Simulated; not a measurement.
**Single-point calculation of BaVO3 (part 1 of 2)**

The run: single-point calculation of BaVO3 (Pm-3m, 5 atoms in the cell). Method and program: DFT PBE+U, scalar-relativistic, plane waves, PAW, Ueff = 3.25 eV on V d, spin-polarised.

The structure derives from a Materials Project entry. Figures and captions count atoms from 1; the log counts them from 0 in places.

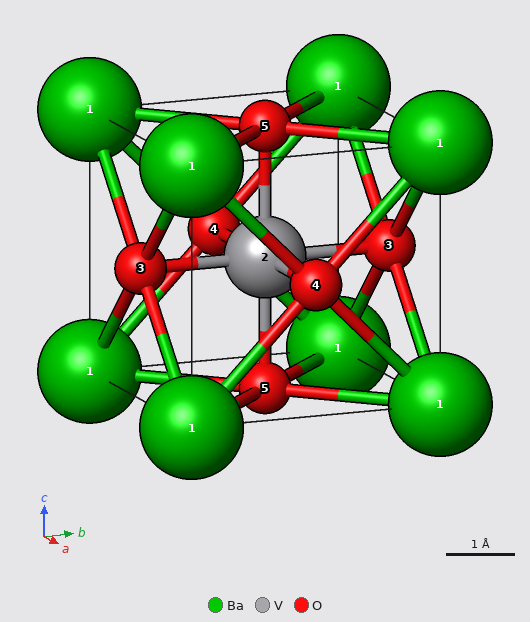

The structure as given in the input (ball-and-stick view of the cell of the calculation, seen slightly off an axis; atoms are numbered from 1 in the order of the input).

## Input
```yaml
crystal:
  lattice:
    - [3.982485, 0.0, 0.0]
    - [0.0, 3.982485, 0.0]
    - [0.0, 0.0, 3.982485]
  atoms:
    - { symbol: Ba, position: [0.0, 0.0, 0.0] }
    - { symbol: V, position: [0.5, 0.5, 0.5], spin: 1.02 }
    - { symbol: O, position: [0.5, 0.0, 0.5] }
    - { symbol: O, position: [0.0, 0.5, 0.5] }
    - { symbol: O, position: [0.5, 0.5, 0.0] }
basis:
  ecutwfc: 420
kpoints:
  mp_grid: { grid: [10, 10, 10] }
hamiltonian:
  xc: pbe
  hubbard: { sites: [{ species: V, l: d, u_eff: 3.25 }] }
scf:
  occupations: { method: gaussian, width: 0.1 }
output:
  forces: true
  stress: true
  eigenvalues: true
  populations: true
  write_density: true
  write_potential: true
  elf: true
  volumetric_format: npy
magnetization:
  spin_polarized: true
```

Run on 1 thread of Arm Neoverse V2, 24 GiB of memory available, shared host.

Launch command:
```bash
dft run input.yaml --threads 1 --pin off --max-ram 2560MiB --backend cpu --events-out ev --progress --plain --runs-dir out
```

## What the program printed
```
Ba: projections on atomic orbitals take those of the free atom [Kr 4d10] 5s2 5p6 6s2, of charge +0.00 (hamiltonian.pseudopotentials.projection_atoms); the dataset's partial waves leave at most 9.7e-6 of an orbital's norm unspanned inside its sphere
V: projections on atomic orbitals take those of the free atom [Ne] 3s2 3p6 3d3 4s2, of charge +0.00 (hamiltonian.pseudopotentials.projection_atoms); the dataset's partial waves leave at most 5.8e-7 of an orbital's norm unspanned inside its sphere
O: projections on atomic orbitals take those of the free atom [He] 2s2 2p4, of charge +0.00 (hamiltonian.pseudopotentials.projection_atoms); the dataset's partial waves leave at most 1.9e-8 of an orbital's norm unspanned inside its sphere
Engine: dft, aarch64-unknown-linux-gnu
Pseudopotentials: kind: paw
Pseudopotential: Ba, paw, valence charge 10, recommended cutoff 420 eV (normal), Ba.paw
Pseudopotential: V, paw, valence charge 13, recommended cutoff 420 eV (normal), V.paw
Pseudopotential: O, paw, valence charge 6, recommended cutoff 420 eV (normal), O.paw
Functional definition: PBE
  parameter kappa = 0.804
  parameter beta = 0.06672455060314922
  exchange = pbe_x(kappa = kappa, mu = beta*pi^2/3)
  correlation = pbe_c(beta = beta)
Crystal: 5 atoms, lattice volume = 63.163 Å³
Basis set: ecut = 420 eV, 1237 PW (Γ), exchange–correlation on 54×54×54 points (8 copies of the dense FFT grid, shifted against one another)
Bands: 27, of which v1, the nominal top of the filled ones, is band 21 counted from 1 (20 counted from 0)
Symmetry: 48 space group operations
Space group: Pm-3m (ITA 221), of the structure as read, at distance tolerance 4.0e-5 Å
Magnetic group: BNS 221.92 (UNI 1594), of the structure as read, at distance tolerance 4.0e-5 Å
k-points: 56 of 1000
Non-local potential: Ba, projectors of the file, l = 0: 3, l = 1: 2, l = 2: 2, l = 3: 2
Non-local potential: V, projectors of the file, l = 0: 3, l = 1: 2, l = 2: 3, l = 3: 1
Non-local potential: O, projectors of the file, l = 0: 2, l = 1: 2, l = 2: 1
PAW form: soft (Blöchl's): semilocal exchange-correlation on the pseudo side does not see the compensation charge
PAW one-centre angular grid: Ba, 194 points (default); XC on 64 Gauss nodes
PAW one-centre angular grid: V, 590 points (default); XC on 64 Gauss nodes
PAW one-centre angular grid: O, 110 points (default); XC on 64 Gauss nodes
Initial density: superposition of atomic densities (chi_scale 0.1, normalization cell, long waves kept (reshape's long-wave potential 0.00 eV rms))
Starting moments: Σ|m| = 1.02 μB on 1 of 5 sites
Initial wavefunctions: pseudopotential atomic-orbital guess
Functional: x = pbe(κ = 0.804, μ = 0.2195149727645171), c = pbe(β = 0.06672455060314922)
SCF iter   1: F=—  HF=-10567.176768 eV  |F-HF|=—  |Δ(HF+E_count)|=         —  Δρ=2.96e-2 (↑2.96e-2 ↓2.91e-2)  dr2=2.67e0  dr2_m=4.46e-2  M=0.999 μB ∫|m|=1.219 μB  β_m=1.00  ethr=3.10e-3  ⟨swp⟩=7.4  Hψ=14591  notcnv=0
preconditioner: auto → Kerker (q_TF=auto, 2.539 Å⁻¹)  [metal: Δε(μ)=0.021 eV  Ē_g=11.609 eV  σ=0.100 eV  W_gap=0.12  n_scr=18 (ndim 8)  ℏωp=26.0 eV  f_vac=0.000  D(μ)=2.35/eV (n_scr^D=18)]
spin=Collinear: Kerker preconditioning applied to the charge; magnetization (m = ρ↑ − ρ↓) channel mixes plain (no charge-response kernel on spin).
SCF iter   2: F=—  HF=-10567.018705 eV  |F-HF|=—  |Δ(HF+E_count)|=   1.58e-1  Δρ=1.93e-2 (↑1.82e-2 ↓1.93e-2)  dr2=1.20e0  dr2_m=8.36e-3  M=1.000 μB ∫|m|=1.369 μB  β_m=1.00  ethr=3.10e-3  ⟨swp⟩=2.0  Hψ=4518  notcnv=0  defer=171
SCF iter   3: F=—  HF=-10566.882567 eV  |F-HF|=—  |Δ(HF+E_count)|=   1.36e-1  Δρ=1.07e-2 (↑1.07e-2 ↓7.84e-3)  dr2=2.49e-1  dr2_m=8.25e-3  M=1.000 μB ∫|m|=1.504 μB  β_m=1.00  ethr=2.93e-3  ⟨swp⟩=3.0  Hψ=4962  notcnv=0  defer=174
SCF iter   4: F=—  HF=-10566.862995 eV  |F-HF|=—  |Δ(HF+E_count)|=   1.96e-2  Δρ=5.70e-3 (↑4.57e-3 ↓5.70e-3)  dr2=6.60e-2  dr2_m=6.92e-4  M=1.000 μB ∫|m|=1.551 μB  β_m=1.00  ethr=6.08e-4  ⟨swp⟩=2.4  Hψ=5480  notcnv=0  defer=170
SCF iter   5: F=—  HF=-10566.881855 eV  |F-HF|=—  |Δ(HF+E_count)|=   1.89e-2  Δρ=7.14e-3 (↑7.14e-3 ↓3.20e-3)  dr2=7.44e-2  dr2_m=2.89e-3  M=1.000 μB ∫|m|=1.639 μB  β_m=1.00  ethr=1.61e-4  ⟨swp⟩=2.1  Hψ=5526  notcnv=0  defer=164
SCF iter   6: F=—  HF=-10566.892320 eV  |F-HF|=—  |Δ(HF+E_count)|=   1.05e-2  Δρ=1.73e-3 (↑1.73e-3 ↓1.43e-3)  dr2=3.46e-3  dr2_m=1.15e-4  M=1.000 μB ∫|m|=1.645 μB  β_m=1.00  ethr=1.61e-4  ⟨swp⟩=2.3  Hψ=4642  notcnv=0  defer=157
SCF iter   7: F=—  HF=-10566.903963 eV  |F-HF|=—  |Δ(HF+E_count)|=   1.16e-2  Δρ=6.75e-4 (↑4.85e-4 ↓6.75e-4)  dr2=4.63e-4  dr2_m=9.16e-5  M=1.000 μB ∫|m|=1.663 μB  β_m=1.00  ethr=8.43e-6  ⟨swp⟩=2.1  Hψ=5421  notcnv=0  defer=154
SCF iter   8: F=—  HF=-10566.910065 eV  |F-HF|=—  |Δ(HF+E_count)|=   6.10e-3  Δρ=6.72e-4 (↑6.72e-4 ↓4.15e-4)  dr2=6.29e-5  dr2_m=1.50e-4  M=1.000 μB ∫|m|=1.685 μB  β_m=1.00  ethr=1.13e-6  ⟨swp⟩=2.2  Hψ=4748  notcnv=0  defer=154
SCF iter   9: F=—  HF=-10566.913720 eV  |F-HF|=—  |Δ(HF+E_count)|=   3.65e-3  Δρ=4.78e-4 (↑2.60e-4 ↓4.78e-4)  dr2=1.76e-4  dr2_m=4.12e-5  M=1.000 μB ∫|m|=1.697 μB  β_m=1.00  ethr=1.54e-7  ⟨swp⟩=2.1  Hψ=5284  notcnv=0  defer=154
SCF iter  10: F=—  HF=-10566.915935 eV  |F-HF|=—  |Δ(HF+E_count)|=   2.22e-3  Δρ=5.79e-4 (↑5.79e-4 ↓1.56e-4)  dr2=1.54e-4  dr2_m=7.64e-5  M=1.000 μB ∫|m|=1.712 μB  β_m=1.00  ethr=1.54e-7  ⟨swp⟩=2.0  Hψ=5077  notcnv=0  defer=154
SCF iter  11: F=—  HF=-10566.917280 eV  |F-HF|=—  |Δ(HF+E_count)|=   1.34e-3  Δρ=5.15e-4 (↑5.15e-4 ↓6.03e-5)  dr2=2.22e-4  dr2_m=3.86e-5  M=1.000 μB ∫|m|=1.723 μB  β_m=1.00  ethr=1.54e-7  ⟨swp⟩=2.2  Hψ=3873  notcnv=0  defer=154
SCF iter  12: F=—  HF=-10566.918105 eV  |F-HF|=—  |Δ(HF+E_count)|=   8.25e-4  Δρ=2.78e-4 (↑2.00e-4 ↓2.78e-4)  dr2=1.40e-4  dr2_m=4.29e-6  M=1.000 μB ∫|m|=1.726 μB  β_m=0.30  ethr=1.54e-7  ⟨swp⟩=2.0  Hψ=5157  notcnv=0  defer=154
Mixer restart at iter 12: flushing history
spin-set hold released at iteration 12 (site moments contracting): the magnetisation degrees of freedom join the quasi-Newton model from the next iteration; the mixer history was flushed
SCF iter  13: F=—  HF=-10566.918603 eV  |F-HF|=—  |Δ(HF+E_count)|=   4.98e-4  Δρ=3.07e-4 (↑3.07e-4 ↓1.62e-4)  dr2=2.17e-5  dr2_m=2.94e-5  M=1.000 μB ∫|m|=1.734 μB  β_m=0.65  ethr=1.54e-7  ⟨swp⟩=2.0  Hψ=4611  notcnv=0  defer=154
SCF iter  14: F=—  HF=-10566.919212 eV  |F-HF|=—  |Δ(HF+E_count)|=   6.09e-4  Δρ=2.97e-4 (↑2.97e-4 ↓2.79e-4)  dr2=1.05e-5  dr2_m=4.51e-5  M=1.000 μB ∫|m|=1.743 μB  β_m=0.82  ethr=5.29e-8  ⟨swp⟩=2.0  Hψ=5106  notcnv=0  defer=154
SCF iter  15: F=—  HF=-10566.919409 eV  |F-HF|=—  |Δ(HF+E_count)|=   1.97e-4  Δρ=2.20e-4 (↑2.20e-4 ↓6.29e-5)  dr2=1.98e-5  dr2_m=1.07e-5  M=1.000 μB ∫|m|=1.756 μB  β_m=0.91  ethr=2.56e-8  ⟨swp⟩=2.0  Hψ=5197  notcnv=0  defer=154
SCF iter  16: F=—  HF=-10566.919412 eV  |F-HF|=—  |Δ(HF+E_count)|=   3.22e-6  Δρ=5.87e-5 (↑1.85e-5 ↓5.87e-5)  dr2=2.23e-6  dr2_m=4.82e-7  M=1.000 μB ∫|m|=1.758 μB  β_m=0.88  ethr=2.56e-8  ⟨swp⟩=2.2  Hψ=4480  notcnv=0  defer=154
iter 17 did not close the SCF: its close was put off for a magnetic moment that had not settled (scf_convergence_deferred on its scf_iter line)
SCF iter  17: F=-10566.919412 eV  HF=-10566.919412 eV  |F-HF|=1.23e-8  |Δ(HF+E_count)|=   3.40e-7  Δρ=1.02e-5 (↑1.02e-5 ↓7.74e-6)  dr2=8.11e-8  dr2_m=3.00e-8  M=1.000 μB ∫|m|=1.759 μB  β_m=0.94  ethr=2.44e-10  ⟨swp⟩=11.9  Hψ=23644  notcnv=0
SCF iter  18: F=-10566.919412 eV  HF=-10566.919412 eV  |F-HF|=7.06e-8  |Δ(HF+E_count)|=   3.48e-8  Δρ=6.81e-6 (↑6.81e-6 ↓3.47e-6)  dr2=8.12e-8  dr2_m=2.11e-9  M=1.000 μB ∫|m|=1.759 μB  ethr=1.98e-10  ⟨swp⟩=5.5  Hψ=17793  notcnv=0
SCF 1 converged in 18 iterations: F = -10566.919412 eV  dr2 = 8.12e-8
  greatest PAW one-centre occupation: 1.000 electrons in one spin orbital (limit 2), on the V atom at site 1 (counted from 0), in its partial waves of l = 0
Symmetry: 12 space group operations
k-points: 116 of 1000
Initial density: read from a saved state, or passed on in memory by an earlier SCF of this step, an earlier step, the calling program or the single point that the run made first
Starting moments: Σ|m| = 1.02 μB on 1 of 5 sites; this step starts from the density that it was given
SCF iter   1: F=—  HF=-10566.730040 eV  |F-HF|=—  |Δ(HF+E_count)|=         —  Δρ=4.23e-2 (↑4.23e-2 ↓3.61e-6)  dr2=7.09e-1  dr2_m=2.59e-1  M=1.000 μB ∫|m|=1.237 μB  ethr=2.44e-6  ⟨swp⟩=2.0  Hψ=47056  notcnv=0
preconditioner: auto → Kerker (q_TF=auto, 2.539 Å⁻¹)  [metal: Δε(μ)=0.038 eV  Ē_g=12.524 eV  σ=0.100 eV  W_gap=0.21  n_scr=18 (ndim 8)  ℏωp=26.8 eV  f_vac=0.000  D(μ)=0.14/eV (n_scr^D=0)]
spin=Collinear: Kerker preconditioning applied to the charge; magnetization (m = ρ↑ − ρ↓) channel mixes plain (no charge-response kernel on spin).
SCF iter   2: F=—  HF=-10566.984068 eV  |F-HF|=—  |Δ(HF+E_count)|=         —  Δρ=2.07e-3 (↑2.07e-3 ↓1.62e-3)  dr2=2.55e-3  dr2_m=1.21e-3  M=1.000 μB ∫|m|=1.385 μB  ethr=2.44e-6  ⟨swp⟩=2.0  Hψ=33878  notcnv=0
SCF iter   3: F=—  HF=-10566.985257 eV  |F-HF|=—  |Δ(HF+E_count)|=   1.19e-3  Δρ=3.00e-4 (↑3.00e-4 ↓1.08e-4)  dr2=5.30e-5  dr2_m=8.63e-6  M=1.000 μB ∫|m|=1.381 μB  ethr=2.44e-6  ⟨swp⟩=1.3  Hψ=17623  notcnv=0
SCF iter   4: F=—  HF=-10566.985250 eV  |F-HF|=—  |Δ(HF+E_count)|=   6.82e-6  Δρ=3.24e-5 (↑1.33e-5 ↓3.24e-5)  dr2=7.22e-7  dr2_m=8.23e-8  M=1.000 μB ∫|m|=1.376 μB  ethr=1.29e-7  ⟨swp⟩=1.9  Hψ=15022  notcnv=0
SCF iter   5: F=—  HF=-10566.985250 eV  |F-HF|=—  |Δ(HF+E_count)|=   1.13e-7  Δρ=6.10e-6 (↑6.10e-6 ↓3.70e-6)  dr2=3.79e-8  dr2_m=3.08e-9  M=1.000 μB ∫|m|=1.376 μB  ethr=2.44e-10  ⟨swp⟩=2.0  Hψ=17544  notcnv=0
SCF iter   6: F=-10566.985250 eV  HF=-10566.985250 eV  |F-HF|=2.36e-9  |Δ(HF+E_count)|=   4.85e-9  Δρ=1.72e-6 (↑1.39e-6 ↓1.72e-6)  dr2=3.11e-9  dr2_m=2.62e-10  M=1.000 μB ∫|m|=1.376 μB  ethr=9.25e-11  ⟨swp⟩=2.0  Hψ=17298  notcnv=0
SCF iter   7: F=-10566.985250 eV  HF=-10566.985250 eV  |F-HF|=2.36e-9  |Δ(HF+E_count)|=  1.82e-12  Δρ=1.72e-6 (↑1.39e-6 ↓1.72e-6)  dr2=3.11e-9  dr2_m=2.62e-10  M=1.000 μB ∫|m|=1.376 μB  ethr=7.59e-12  ⟨swp⟩=2.0  Hψ=19117  notcnv=0
SCF 2 converged in 7 iterations: F = -10566.985250 eV  dr2 = 3.11e-9
Symmetry: 8 space group operations
k-points: 186 of 1000
```

Cost: the PBE+U single point behind this (5 atoms in its input) took 6.5 min of wall time on one thread of Arm Neoverse V2. The machine was shared, so the time is rough. The program was a development build.
